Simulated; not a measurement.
C$_{2}$H$_{5}$BO: molecular dynamics (part 1 of 2)

The run: molecular dynamics of C$_{2}$H$_{5}$BO, SMILES CC1BO1. Method and program: RKS BLYP-d4/6-31G*.

The geometry comes from this level: PBE0-D4/def2-TZVP. Figures and captions count atoms from 1; the log counts them from 0 in places.

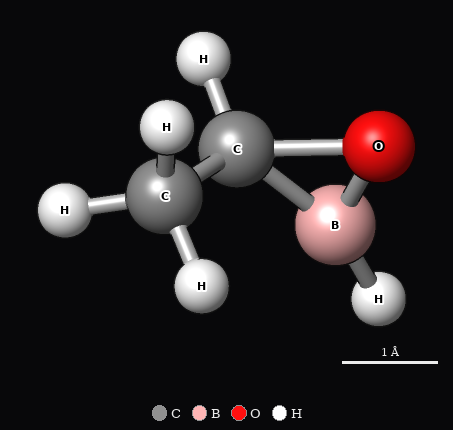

*The input geometry (ball-and-stick view, seen at a tilt).*

Bond lengths as drawn: B–C 1.51 Å, B–H 1.18 Å, B–O 1.33 Å, C–C 1.50 Å, C–H 1.09 Å and C–O 1.51 Å.

## Key numbers

| quantity | value |
| --- | --- |
| outcome | finished |
| mean temperature over the second half | 428 K |
| trajectory | 50 steps, 100 fs |
| ensemble | nvt_nose_hoover |
| temperature in the input | 700 K |
| time step | 2 fs |
| potential energy (last step) | −4876.2700 eV |
| mean-field energy (last step) | −4875.9787 eV |
| dispersion energy (last step) | −0.2914 eV |
| SCF solution under orbital rotations (last step) | stable |
| largest force (length of the vector) (last step) | 1.895 eV/Å |
| dipole moment (last step) | 1.75 D |
| hardware | 2 threads of Arm Neoverse V2, 23 GiB of memory available, shared host |
| wall time | 39 s (CPU time 74 s) |
| peak memory | 0.12 GiB |

So short a trajectory is not equilibrated. The temperature stays far from the 700 K of the thermostat over the second half: the run isn't equilibrated.

## Input
```yaml
crystal:
  periodic: [false, false, false]
  atoms:
    - {symbol: C, position_ang: [0.093395, 0.693793, -0.893578]}
    - {symbol: C, position_ang: [0.105443, -0.539933, -0.046787]}
    - {symbol: B, position_ang: [-0.425889, -0.627587, 1.366888]}
    - {symbol: O, position_ang: [0.878758, -0.413511, 1.243549]}
    - {symbol: H, position_ang: [-0.627425, 0.567269, -1.706191]}
    - {symbol: H, position_ang: [-0.198591, 1.576336, -0.321333]}
    - {symbol: H, position_ang: [1.073319, 0.882638, -1.341593]}
    - {symbol: H, position_ang: [0.394429, -1.449333, -0.570803]}
    - {symbol: H, position_ang: [-1.205041, -0.735872, 2.252749]}
basis:
  gaussian: {orbitals: "6-31G*"}
hamiltonian: {xc: {name: BLYP}, dispersion: d4}
md: {timestep: 2 fs, n_steps: 50, ensemble: nvt_nose_hoover, temperature: 700, initial_velocities: maxwell_boltzmann, seed: 487}
```

Command:
```bash
dft run in.yaml --threads 2 --pin off --events-out ev --progress --plain --max-ram 4352MiB
```

## What the program printed
```
Functional definition: BLYP
  name "BLYP"
  cite "Becke, Phys. Rev. A 38, 3098 (1988) doi:10.1103/PhysRevA.38.3098"
  cite "Lee, Yang & Parr, Phys. Rev. B 37, 785 (1988) doi:10.1103/PhysRevB.37.785"
  parameter beta = 0.0042
  parameter a = 0.04918
  parameter b = 0.132
  parameter c = 0.2533
  parameter d = 0.349
  exchange = b88_x(beta = beta)
  correlation = lyp_c(a = a, b = b, c = c, d = d)
830 factors; their error is unknown
mean field evaluation 1: about -4868.8528 eV, gradient 5.8e1 eV
mean field evaluation 2: about -4847.7845 eV, gradient 1.1e2 eV
mean field evaluation 4: about -4876.3472 eV, gradient 7.7e0 eV
mean field evaluation 8: about -4876.4808 eV, gradient 2.5e-1 eV
mean field evaluation 16: about -4876.4164 eV, gradient 1.1e-4 eV
mean field -4876.41636819 eV, -179.2049961773 hartree, gradient 1.8e-5 eV, S^2 0.000000; 0 other end points of the search recorded, 0 dependent functions left out
the calculation of the forces begins
reference -4876.41660901 eV, -179.2050050273 hartree; 15, 15 occupied and 55, 55 virtual orbitals, 830 factors
md step     0: t =     0.00 fs  T =   700.0 K  F+E_penalty+E_count = -4876.70581561 eV  E_kin = 0.633374 eV  conserved = -4876.07244161 eV  (27 SCF iters)
these checks for a lower state are left out or cut short: starts, cluster_reference, orbital_swaps, neighbouring_geometries, increment
830 factors; their error is unknown
mean field -4876.16186668 eV, -179.1956434194 hartree, gradient 1.3e-5 eV, S^2 0.000000; 0 other end points of the search recorded, 0 dependent functions left out
the calculation of the forces begins
reference -4876.16210884 eV, -179.1956523183 hartree; 15, 15 occupied and 55, 55 virtual orbitals, 830 factors
md step     1: t =     2.00 fs  T =   483.6 K  F+E_penalty+E_count = -4876.45207561 eV  E_kin = 0.437579 eV  conserved = -4876.01451018 eV  (30 SCF iters, 7 dispersion substeps)
[... from here on the SCF iterations and repeated set-up lines of each step are left out, up to the last step ...]
md step     2: t =     4.00 fs  T =   398.0 K  F+E_penalty+E_count = -4876.39142470 eV  E_kin = 0.360159 eV  conserved = -4876.03137955 eV  (31 SCF iters, 7 dispersion substeps)
md step     3: t =     6.00 fs  T =   415.5 K  F+E_penalty+E_count = -4876.42797365 eV  E_kin = 0.375931 eV  conserved = -4876.05237527 eV  (30 SCF iters, 7 dispersion substeps)
md step     4: t =     8.00 fs  T =   251.5 K  F+E_penalty+E_count = -4876.23555745 eV  E_kin = 0.227528 eV  conserved = -4876.00863823 eV  (31 SCF iters, 7 dispersion substeps)
md step     5: t =    10.00 fs  T =   339.1 K  F+E_penalty+E_count = -4876.34572213 eV  E_kin = 0.306783 eV  conserved = -4876.03993217 eV  (31 SCF iters, 7 dispersion substeps)
md step     6: t =    12.00 fs  T =   431.2 K  F+E_penalty+E_count = -4876.43997249 eV  E_kin = 0.390144 eV  conserved = -4876.05146495 eV  (32 SCF iters, 7 dispersion substeps)
md step     7: t =    14.00 fs  T =   343.9 K  F+E_penalty+E_count = -4876.31976786 eV  E_kin = 0.311193 eV  conserved = -4876.01096975 eV  (30 SCF iters, 7 dispersion substeps)
md step     8: t =    16.00 fs  T =   486.3 K  F+E_penalty+E_count = -4876.48459341 eV  E_kin = 0.440055 eV  conserved = -4876.04789781 eV  (31 SCF iters, 7 dispersion substeps)
md step     9: t =    18.00 fs  T =   514.5 K  F+E_penalty+E_count = -4876.51081409 eV  E_kin = 0.465513 eV  conserved = -4876.04994030 eV  (30 SCF iters, 7 dispersion substeps)
md step    10: t =    20.00 fs  T =   394.7 K  F+E_penalty+E_count = -4876.37021902 eV  E_kin = 0.357163 eV  conserved = -4876.01895226 eV  (31 SCF iters, 7 dispersion substeps)
md step    11: t =    22.00 fs  T =   402.9 K  F+E_penalty+E_count = -4876.40029968 eV  E_kin = 0.364584 eV  conserved = -4876.04284304 eV  (30 SCF iters, 7 dispersion substeps)
md step    12: t =    24.00 fs  T =   304.8 K  F+E_penalty+E_count = -4876.30579790 eV  E_kin = 0.275831 eV  conserved = -4876.03830068 eV  (31 SCF iters, 7 dispersion substeps)
md step    13: t =    26.00 fs  T =   208.9 K  F+E_penalty+E_count = -4876.18979916 eV  E_kin = 0.188985 eV  conserved = -4876.01012917 eV  (30 SCF iters, 7 dispersion substeps)
md step    14: t =    28.00 fs  T =   328.3 K  F+E_penalty+E_count = -4876.34118673 eV  E_kin = 0.297069 eV  conserved = -4876.05460678 eV  (29 SCF iters, 7 dispersion substeps)
md step    15: t =    30.00 fs  T =   376.5 K  F+E_penalty+E_count = -4876.35063356 eV  E_kin = 0.340697 eV  conserved = -4876.02210648 eV  (31 SCF iters, 7 dispersion substeps)
md step    16: t =    32.00 fs  T =   436.0 K  F+E_penalty+E_count = -4876.42024882 eV  E_kin = 0.394534 eV  conserved = -4876.03996766 eV  (31 SCF iters, 7 dispersion substeps)
md step    17: t =    34.00 fs  T =   453.4 K  F+E_penalty+E_count = -4876.42795584 eV  E_kin = 0.410206 eV  conserved = -4876.03441887 eV  (49 SCF iters, 7 dispersion substeps)
md step    18: t =    36.00 fs  T =   430.1 K  F+E_penalty+E_count = -4876.40786877 eV  E_kin = 0.389205 eV  conserved = -4876.03786092 eV  (32 SCF iters, 7 dispersion substeps)
md step    19: t =    38.00 fs  T =   365.5 K  F+E_penalty+E_count = -4876.34229571 eV  E_kin = 0.330717 eV  conserved = -4876.03317856 eV  (32 SCF iters, 7 dispersion substeps)
md step    20: t =    40.00 fs  T =   305.7 K  F+E_penalty+E_count = -4876.28060720 eV  E_kin = 0.276603 eV  conserved = -4876.02775958 eV  (30 SCF iters, 7 dispersion substeps)
md step    21: t =    42.00 fs  T =   333.1 K  F+E_penalty+E_count = -4876.31719643 eV  E_kin = 0.301390 eV  conserved = -4876.04175748 eV  (30 SCF iters, 7 dispersion substeps)
md step    22: t =    44.00 fs  T =   320.8 K  F+E_penalty+E_count = -4876.29457205 eV  E_kin = 0.290273 eV  conserved = -4876.03263740 eV  (30 SCF iters, 7 dispersion substeps)
md step    23: t =    46.00 fs  T =   335.1 K  F+E_penalty+E_count = -4876.29220260 eV  E_kin = 0.303227 eV  conserved = -4876.01985475 eV  (31 SCF iters, 7 dispersion substeps)
md step    24: t =    48.00 fs  T =   477.6 K  F+E_penalty+E_count = -4876.45147273 eV  E_kin = 0.432158 eV  conserved = -4876.05351537 eV  (29 SCF iters, 7 dispersion substeps)
md step    25: t =    50.00 fs  T =   422.2 K  F+E_penalty+E_count = -4876.37073871 eV  E_kin = 0.381989 eV  conserved = -4876.02676226 eV  (31 SCF iters, 7 dispersion substeps)
md step    26: t =    52.00 fs  T =   454.6 K  F+E_penalty+E_count = -4876.40222907 eV  E_kin = 0.411314 eV  conserved = -4876.03279052 eV  (31 SCF iters, 7 dispersion substeps)
md step    27: t =    54.00 fs  T =   539.6 K  F+E_penalty+E_count = -4876.49663587 eV  E_kin = 0.488284 eV  conserved = -4876.05476337 eV  (31 SCF iters, 7 dispersion substeps)
md step    28: t =    56.00 fs  T =   373.5 K  F+E_penalty+E_count = -4876.30556426 eV  E_kin = 0.337985 eV  conserved = -4876.01827024 eV  (31 SCF iters, 7 dispersion substeps)
md step    29: t =    58.00 fs  T =   364.1 K  F+E_penalty+E_count = -4876.30004777 eV  E_kin = 0.329468 eV  conserved = -4876.02487193 eV  (31 SCF iters, 7 dispersion substeps)
md step    30: t =    60.00 fs  T =   407.0 K  F+E_penalty+E_count = -4876.37233199 eV  E_kin = 0.368292 eV  conserved = -4876.06225648 eV  (30 SCF iters, 7 dispersion substeps)
md step    31: t =    62.00 fs  T =   225.7 K  F+E_penalty+E_count = -4876.14205084 eV  E_kin = 0.204247 eV  conserved = -4875.99935656 eV  (29 SCF iters, 7 dispersion substeps)
md step    32: t =    64.00 fs  T =   317.2 K  F+E_penalty+E_count = -4876.26898912 eV  E_kin = 0.286984 eV  conserved = -4876.04657326 eV  (30 SCF iters, 7 dispersion substeps)
md step    33: t =    66.00 fs  T =   354.2 K  F+E_penalty+E_count = -4876.29096512 eV  E_kin = 0.320458 eV  conserved = -4876.03895811 eV  (31 SCF iters, 7 dispersion substeps)
md step    34: t =    68.00 fs  T =   296.5 K  F+E_penalty+E_count = -4876.20718366 eV  E_kin = 0.268288 eV  conserved = -4876.01124814 eV  (31 SCF iters, 7 dispersion substeps)
md step    35: t =    70.00 fs  T =   449.8 K  F+E_penalty+E_count = -4876.37345056 eV  E_kin = 0.406988 eV  conserved = -4876.04346499 eV  (30 SCF iters, 7 dispersion substeps)
md step    36: t =    72.00 fs  T =   482.6 K  F+E_penalty+E_count = -4876.39436217 eV  E_kin = 0.436692 eV  conserved = -4876.04063301 eV  (30 SCF iters, 7 dispersion substeps)
md step    37: t =    74.00 fs  T =   385.0 K  F+E_penalty+E_count = -4876.27895784 eV  E_kin = 0.348369 eV  conserved = -4876.01922177 eV  (30 SCF iters, 7 dispersion substeps)
md step    38: t =    76.00 fs  T =   393.2 K  F+E_penalty+E_count = -4876.30918656 eV  E_kin = 0.355746 eV  conserved = -4876.04729873 eV  (31 SCF iters, 7 dispersion substeps)
md step    39: t =    78.00 fs  T =   319.1 K  F+E_penalty+E_count = -4876.21021872 eV  E_kin = 0.288767 eV  conserved = -4876.02022087 eV  (30 SCF iters, 7 dispersion substeps)
md step    40: t =    80.00 fs  T =   343.2 K  F+E_penalty+E_count = -4876.23032200 eV  E_kin = 0.310490 eV  conserved = -4876.02330377 eV  (31 SCF iters, 7 dispersion substeps)
md step    41: t =    82.00 fs  T =   472.3 K  F+E_penalty+E_count = -4876.35135327 eV  E_kin = 0.427315 eV  conserved = -4876.03345039 eV  (31 SCF iters, 7 dispersion substeps)
md step    42: t =    84.00 fs  T =   595.8 K  F+E_penalty+E_count = -4876.45526679 eV  E_kin = 0.539061 eV  conserved = -4876.03352297 eV  (30 SCF iters, 7 dispersion substeps)
md step    43: t =    86.00 fs  T =   645.7 K  F+E_penalty+E_count = -4876.49611804 eV  E_kin = 0.584250 eV  conserved = -4876.03843641 eV  (29 SCF iters, 7 dispersion substeps)
md step    44: t =    88.00 fs  T =   587.9 K  F+E_penalty+E_count = -4876.42589390 eV  E_kin = 0.531982 eV  conserved = -4876.02969959 eV  (31 SCF iters, 7 dispersion substeps)
md step    45: t =    90.00 fs  T =   558.8 K  F+E_penalty+E_count = -4876.39234371 eV  E_kin = 0.505614 eV  conserved = -4876.03112447 eV  (30 SCF iters, 7 dispersion substeps)
md step    46: t =    92.00 fs  T =   468.5 K  F+E_penalty+E_count = -4876.31076927 eV  E_kin = 0.423868 eV  conserved = -4876.03905277 eV  (30 SCF iters, 7 dispersion substeps)
md step    47: t =    94.00 fs  T =   337.1 K  F+E_penalty+E_count = -4876.14804104 eV  E_kin = 0.305052 eV  conserved = -4876.00128771 eV  (31 SCF iters, 7 dispersion substeps)
md step    48: t =    96.00 fs  T =   451.1 K  F+E_penalty+E_count = -4876.29440461 eV  E_kin = 0.408152 eV  conserved = -4876.05066071 eV  (31 SCF iters, 7 dispersion substeps)
md step    49: t =    98.00 fs  T =   414.8 K  F+E_penalty+E_count = -4876.22138142 eV  E_kin = 0.375280 eV  conserved = -4876.01728737 eV  (31 SCF iters, 7 dispersion substeps)
these checks for a lower state are left out or cut short: starts, cluster_reference, orbital_swaps, neighbouring_geometries, increment
830 factors; their error is unknown
mean field -4875.97843464 eV, -179.1889024162 hartree, gradient 1.5e-5 eV, S^2 0.000000; 0 other end points of the search recorded, 0 dependent functions left out
the calculation of the forces begins
reference -4875.97867937 eV, -179.1889114097 hartree; 15, 15 occupied and 55, 55 virtual orbitals, 830 factors
830 factors; their error is unknown
mean field evaluation 416: about -4875.9784 eV, gradient 2.7e-5 eV
mean field -4875.97843464 eV, -179.1889024162 hartree, gradient 1.5e-5 eV, S^2 0.000000; 1 other end points of the search recorded, 0 dependent functions left out
the calculation of the forces begins
reference -4875.97867937 eV, -179.1889114097 hartree; 15, 15 occupied and 55, 55 virtual orbitals, 830 factors
md step    50: t =   100.00 fs  T =   474.4 K  F+E_penalty+E_count = -4876.26979638 eV  E_kin = 0.429263 eV  conserved = -4876.01873977 eV  (48 SCF iters, 7 dispersion substeps)
```

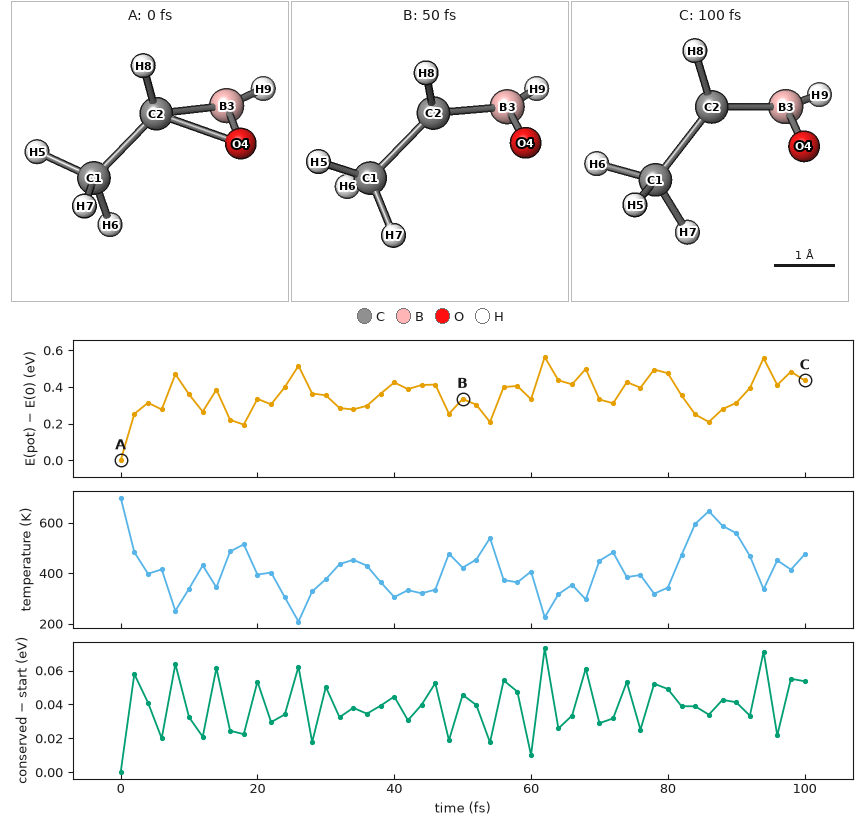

*Frames of the molecular dynamics (ball-and-stick, seen at a tilt) above the curves, on which the letters mark them.*

The trajectory kept here has 51 frames over 100 fs. The temperature starts at 700 K, ranges from 209 to 700 K and averages 428 K over the second half. The potential energy ends 0.436 eV above its first value. The conserved quantity stays within 0.073 eV. After an unweighted best fit of the last frame on the first, the root-mean-square displacement is 0.93 Å.

```
Total energy: -4876.27004111 eV, -179.1996187562 hartree
Atom 0 at     0.094836     0.713283    -0.869632 Å, force     0.003321     0.915514    -0.626151 eV/Å
Atom 1 at    -0.103184    -0.593789    -0.080394 Å, force     0.257427     0.410608    -0.720525 eV/Å
Atom 2 at    -0.332194    -0.524994     1.408780 Å, force     0.555745     0.328721    -0.387578 eV/Å
Atom 3 at     0.983706    -0.481684     1.212902 Å, force     0.039412    -0.937902    -0.817845 eV/Å
Atom 4 at     0.981590     0.728841    -1.617024 Å, force    -1.025294    -0.282166     1.076517 eV/Å
Atom 5 at    -0.837317     0.937703    -1.513609 Å, force     0.970952    -0.193936     0.857599 eV/Å
Atom 6 at     0.268525     1.589754    -0.115771 Å, force    -0.401087    -1.300340    -1.290994 eV/Å
Atom 7 at    -0.198599    -1.593623    -0.618460 Å, force     0.783859     1.041991     0.430260 eV/Å
Atom 8 at    -0.979284    -0.430320     2.329964 Å, force    -1.184335     0.017509     1.478716 eV/Å
Dipole moment:    -0.257141     0.008942    -0.257847 e Å
```

## Trajectory as extended XYZ (Å, eV, eV/Å), 22 of the 51 frames kept, from step=0 to step=50
```
9
Properties=species:S:1:pos:R:3:forces:R:3 step=0 time_fs=0.0 energy=-4876.70582 temperature=700.0
C     0.0934    0.6938   -0.8936    0.0194   0.1394  -0.1309
C     0.1054   -0.5399   -0.0468   -0.4802  -0.2826  -0.6382
B    -0.4259   -0.6276    1.3669   -0.8706  -0.1535   0.3598
O     0.8788   -0.4135    1.2435    1.3143   0.2098   0.7790
H    -0.6274    0.5673   -1.7062   -0.2321  -0.0152  -0.2850
H    -0.1986    1.5763   -0.3213   -0.0874   0.3049   0.1627
H     1.0733    0.8826   -1.3416    0.3230   0.1082  -0.1743
H     0.3944   -1.4493   -0.5708    0.1166  -0.2968  -0.2236
H    -1.2050   -0.7359    2.2527   -0.1030  -0.0142   0.1506
9
Properties=species:S:1:pos:R:3:forces:R:3 step=2 time_fs=4.0 energy=-4876.39142 temperature=398.0
C     0.0898    0.6932   -0.8488   -0.7905   1.0562  -2.2009
C     0.1165   -0.5691   -0.0557   -0.9498   0.0605  -0.3195
B    -0.4225   -0.5913    1.3865   -0.4095  -0.7558  -1.5689
O     0.8670   -0.4198    1.2124    2.3460   0.4997   1.5173
H    -0.6002    0.5145   -1.7800    0.9701   0.3012   1.2785
H    -0.3191    1.6506   -0.3495    0.6888  -1.3421  -0.3478
H     1.1220    0.8555   -1.2655   -0.5660   0.4345   0.1991
H     0.5062   -1.4189   -0.6302   -0.2858  -0.2280   0.0962
H    -1.2111   -0.6961    2.1933   -1.0032  -0.0261   1.3461
```
